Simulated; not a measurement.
# BN: a line through an energy map, part 2 of 2

One line of a two-coordinate grid on BN (P6_3mc, No. 186; 4 atoms in the cell): normal strain along x is varied, at amplitude of mode 4 (476 cm⁻¹) = −0.124 Å.

DFT LDA, scalar-relativistic, plane waves, PAW. The steps go on from the part before.

## 7. Grid point (−0.124 Å, 0.00 %)

Input file input.yaml:

```yaml
crystal:
  lattice:
    - [2.5233274279, 0.0, 0.0]
    - [-1.261663714, 2.1852656546, 0.0]
    - [0.0, 0.0, 4.1752150364]
  atoms:
    - { symbol: B, position: [0.6207527666, 0.3333333333, 0.999708731] }
    - { symbol: B, position: [0.3792472334, 0.6666666667, 0.499708731] }
    - { symbol: "N", position: [0.7158081291, 0.3333333333, 0.625291269] }
    - { symbol: "N", position: [0.2841918709, 0.6666666667, 0.125291269] }
basis:
  ecutwfc: 520.0
kpoints:
  mp_grid: { grid: [12, 12, 6] }
hamiltonian:
  xc: lda
  pseudopotentials: { kind: paw }
scf:
  occupations: { method: gaussian, width: 0.05 }
output:
  forces: true
  stress: true
  eigenvalues: true
```

Started as:

```bash
$ dft run input.yaml --threads 1 --pin off --max-ram 2048MiB --backend cpu --events-out ev --progress --plain --runs-dir out
```

The program printed, cut to the lines that bear on the results:

```text
[...]
SCF converged after 6 iterations
Free energy (F): -1052.581047 eV
[...]
E sigma→0 (E₀):  -1052.581047 eV
Fermi energy:    13.908328 eV
[...]
--- Forces (eV/Å), atoms counted from 1 ---
  atom   1  B      1.02647080    -0.06638281     0.01169173
  atom   2  B     -1.02647080     0.06638281     0.01169173
  atom   3  N     -1.47907939    -0.08529248    -0.01168380
  atom   4  N      1.47907939     0.08529248    -0.01168380
[...]
--- Stress (GPa, compression-positive) ---
       -3.707341       4.397861       0.000000
        4.397862       1.016222      -0.000000
        0.000000      -0.000000       1.116624
  P = ⅓ Tr σ = -0.5248 GPa (-5.248 kbar)
--- Band table (eV; the first three rows and the last of 296) ---
  k-point 0: bands = ["-9.0297", "-4.6730", "0.3709", "9.2805", "9.5946", "11.1990", "11.4202", "11.5671", "19.4772", "20.0614", "20.1089", "21.8038"]
[...]
```

Run time: 17 s. Hardware: 1 thread of Arm Neoverse N1, shared host; peak memory 0.39 GiB.

On the map this point reads 0.302 eV.

## 8. Grid point (−0.124 Å, 2.33 %)

input.yaml, as its differences from that of step 7:

```diff
@@ -2,4 +2,4 @@
   lattice:
-    - [2.5233274279, 0.0, 0.0]
-    - [-1.261663714, 2.1852656546, 0.0]
+    - [2.582120957, 0.0, 0.0]
+    - [-1.2910604785, 2.1852656546, 0.0]
     - [0.0, 0.0, 4.1752150364]
```

Started as:

```bash
$ dft run input.yaml --threads 1 --pin off --max-ram 2048MiB --backend cpu --events-out ev --progress --plain --runs-dir out
```

The program printed, cut to the lines that bear on the results:

```text
[...]
SCF converged after 6 iterations
Free energy (F): -1052.531153 eV
[...]
E sigma→0 (E₀):  -1052.531153 eV
Fermi energy:    13.576708 eV
[...]
--- Forces (eV/Å), atoms counted from 1 ---
  atom   1  B      1.06552996    -0.01629283     0.03720970
  atom   2  B     -1.06552996     0.01629283     0.03720970
  atom   3  N     -1.48799009     0.02191390    -0.03720032
  atom   4  N      1.48799009    -0.02191390    -0.03720032
[...]
--- Stress (GPa, compression-positive) ---
      -25.509729       4.279035       0.000000
        4.279035      -1.882680       0.000000
        0.000000       0.000000      -0.350261
  P = ⅓ Tr σ = -9.2476 GPa (-92.476 kbar)
--- Band table (eV; the first three rows and the last of 296) ---
  k-point 0: bands = ["-9.1387", "-4.7880", "0.2431", "8.8599", "9.1714", "10.7587", "11.0894", "11.2253", "18.6637", "19.7492", "19.9002", "20.8621"]
[...]
```

Run time: 17 s. Hardware: 1 thread of Arm Neoverse N1, shared host; peak memory 0.39 GiB.

On the map this point reads 0.352 eV.

## 9. The run at (−0.124 Å, 4.67 %)

input.yaml, as its differences from that of step 8:

```diff
@@ -2,4 +2,4 @@
   lattice:
-    - [2.582120957, 0.0, 0.0]
-    - [-1.2910604785, 2.1852656546, 0.0]
+    - [2.6411668188, 0.0, 0.0]
+    - [-1.3205834094, 2.1852656546, 0.0]
     - [0.0, 0.0, 4.1752150364]
```

Started as:

```bash
$ dft run input.yaml --threads 1 --pin off --max-ram 2048MiB --backend cpu --events-out ev --progress --plain --runs-dir out
```

The program printed, cut to the lines that bear on the results:

```text
[...]
SCF converged after 6 iterations
Free energy (F): -1052.413284 eV
[...]
E sigma→0 (E₀):  -1052.413284 eV
Fermi energy:    13.257216 eV
[...]
--- Forces (eV/Å), atoms counted from 1 ---
  atom   1  B      1.10471830    -0.00339853     0.03589438
  atom   2  B     -1.10471830     0.00339853     0.03589438
  atom   3  N     -1.49959177     0.09487287    -0.03588512
  atom   4  N      1.49959177    -0.09487287    -0.03588512
[...]
--- Stress (GPa, compression-positive) ---
      -44.075594       4.178543       0.000000
        4.178543      -4.454096       0.000000
        0.000000       0.000000      -1.713921
  P = ⅓ Tr σ = -16.7479 GPa (-167.479 kbar)
--- Band table (eV; the first three rows and the last of 296) ---
  k-point 0: bands = ["-9.2452", "-4.9034", "0.1185", "8.4391", "8.7805", "10.3431", "10.7663", "10.8967", "17.8548", "19.2514", "19.7003", "19.9841"]
[...]
```

Wall time 18 s (1 thread of Arm Neoverse N1, shared host); peak memory 0.4 GiB.

On the map this point reads 0.470 eV.

## 10. Point (−0.124 Å, 7.00 %)

input.yaml, as its differences from that of step 9:

```diff
@@ -2,4 +2,4 @@
   lattice:
-    - [2.6411668188, 0.0, 0.0]
-    - [-1.3205834094, 2.1852656546, 0.0]
+    - [2.6999603478, 0.0, 0.0]
+    - [-1.3499801739, 2.1852656546, 0.0]
     - [0.0, 0.0, 4.1752150364]
@@ -23 +23,5 @@
   eigenvalues: true
+  write_density: true
+  write_potential: true
+  elf: true
+  volumetric_format: npy
```

Started as:

```bash
$ dft run input.yaml --threads 1 --pin off --max-ram 2048MiB --backend cpu --events-out ev --progress --plain --runs-dir out
```

The program printed, cut to the lines that bear on the results:

```text
Warning: RAYON_NUM_THREADS=1 ignored (pool sized by the plan → 1); use --threads N
[...]
[... 4 set-up lines as earlier in the session ...]
[...]
Crystal: 4 atoms, lattice volume = 24.634 Å³
Basis set: ecut = 520 eV, 659 PW (Γ)
Bands: 12, of which v1, the nominal top of the filled ones, is band 8 counted from 1 (7 counted from 0)
[... 1 set-up line as earlier in the session ...]
Space group: P21 (ITA 4), of the structure as read, at distance tolerance 2.9e-5 Å
k-points: 296 of 864 (time reversal used)
[...]
SCF iter   1: F=—  HF=-1052.245082 eV  |F-HF|=—  |Δ(HF+E_count)|=         —  Δρ=1.03e-2  dr2=2.03e-2  ethr=1.77e-3  ⟨swp⟩=5.3  Hψ=18829  notcnv=0
[...]
SCF iter   6: F=-1052.238904 eV  HF=-1052.238904 eV  |F-HF|=1.47e-9  |Δ(HF+E_count)|=   4.43e-9  Δρ=5.37e-6  dr2=2.31e-9  ethr=2.46e-10  ⟨swp⟩=5.1  Hψ=19553  notcnv=0
[...]
SCF converged after 6 iterations
Free energy (F): -1052.238904 eV
[...]
E sigma→0 (E₀):  -1052.238904 eV
Fermi energy:    12.949155 eV
[...]
--- Forces (eV/Å), atoms counted from 1 ---
  atom   1  B      1.14331923    -0.02285660     0.01125040
  atom   2  B     -1.14331923     0.02285660     0.01125040
  atom   3  N     -1.51374790     0.13766840    -0.01124235
  atom   4  N      1.51374790    -0.13766840    -0.01124235
[...]
--- Stress (GPa, compression-positive) ---
      -59.632008       4.097904       0.000000
        4.097904      -6.737630       0.000000
        0.000000       0.000000      -2.988670
  P = ⅓ Tr σ = -23.1194 GPa (-231.194 kbar)
--- Band table (eV; the first three rows and the last of 296) ---
  k-point 0: bands = ["-9.3484", "-5.0183", "-0.0019", "8.0401", "8.4051", "9.9571", "10.4531", "10.5789", "17.0705", "18.6013", "19.0170", "19.6293"]
[...]
```

Wall time 26 s (1 thread of Arm Neoverse N1, shared host); peak memory 0.39 GiB.

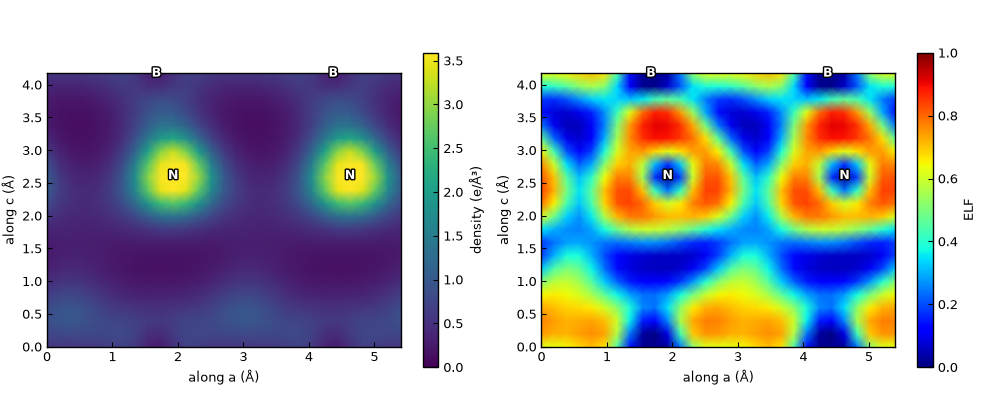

Density (left) and ELF (right) in a lattice plane of the grid's cell (edges 2.70 and 4.18 Å, at 0.333 of the third edge), which holds B and N. Only atoms in the plane are labelled. Both are smooth fields of the valence electrons: close to the nuclei they are not physical.

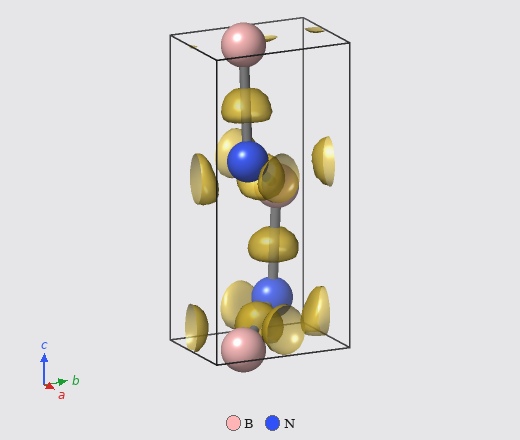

Surface of ELF = 0.85, drawn in one cell.

Outside the cores ELF peaks at 0.93 on the N–B line, 0.8 Å from N.

On the map this point reads 0.644 eV.

## 11. What came out

This closing draws on all 2 parts.

```
normal strain along x (%)  step  energy (eV)  slope (eV per %)  pressure (GPa)  band gap on the k-mesh (eV)  largest force on an atom (eV/Å)
                    −7.00     3        0.684             −0.12            35.2                         4.34                            1.634
                    −4.67     4        0.454             −0.07            21.5                         4.53                            1.535
                    −2.33     6        0.331             −0.03             9.6                         4.64                            1.492
                     0.00     7        0.302              0.01            −0.5                         4.68                            1.482
                     2.33     8        0.352              0.04            −9.2                         4.70                            1.489
                     4.67     9        0.470              0.06           −16.7                         4.72                            1.503
                     7.00    10        0.644              0.09           −23.1                         4.74                            1.520
```

Energies count from the relaxed high-symmetry cell. Slopes come from the forces (and the stress, where the cell changes), not from differences of energies.

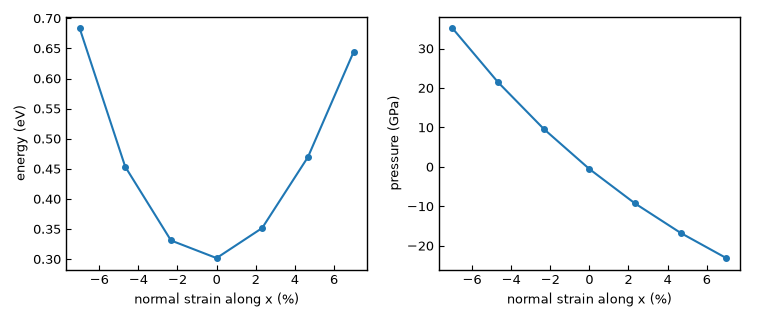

Energy and pressure along the line.

| run | outcome |
| --- | --- |
| step 5, run with symmetry.detect false, occupations.method tetrahedron, chi_scale 0.0, ecutwfc left out, width left out (against step 4) | +4.2 meV/atom |

In words: Along the line the energy is lowest at 0.00 %, 0.302 eV from the zero. Energies and slopes round the minimum, fitted together, put the minimum at −0.361 %, with a curvature of about 0.015 eV per %². The highest point computed, at −7.00 %, lies 0.382 eV above the lowest. This is one cut through a surface in two coordinates; the map's lowest point lies off it.

These are semilocal Kohn-Sham gaps, which aren't the measured quantity. Such gaps usually fall short of the measured ones.
